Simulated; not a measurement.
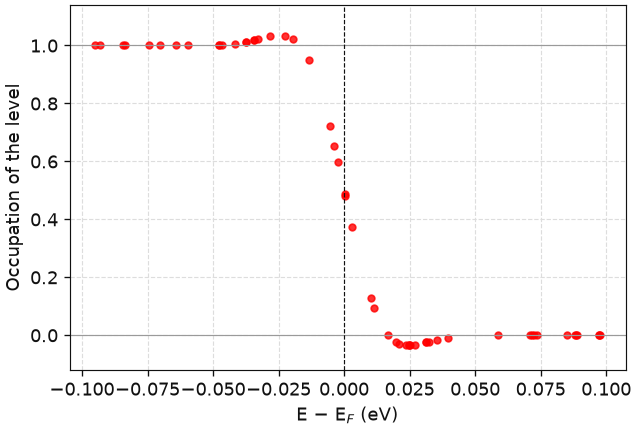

Occupations of the one-electron levels of the k mesh against their energy, from a run on Co, space group P6_3/mmc (No. 194), 2 atoms in the cell, with the program.

Q: Name the smearing function and its width.

A: Methfessel-Paxton smearing with a width of 0.02 eV. The occupations overshoot on both sides, up to 1.034 below the Fermi level and down to −0.035 above it; for the first-order scheme these extremes (±0.035) lie 1.22 widths, here 0.02 eV, from the Fermi level.

The run behind this (2 atoms in its input) took 1.3 s of wall time on one thread of Arm Neoverse V1. The host was shared with other jobs. The program was a development build.
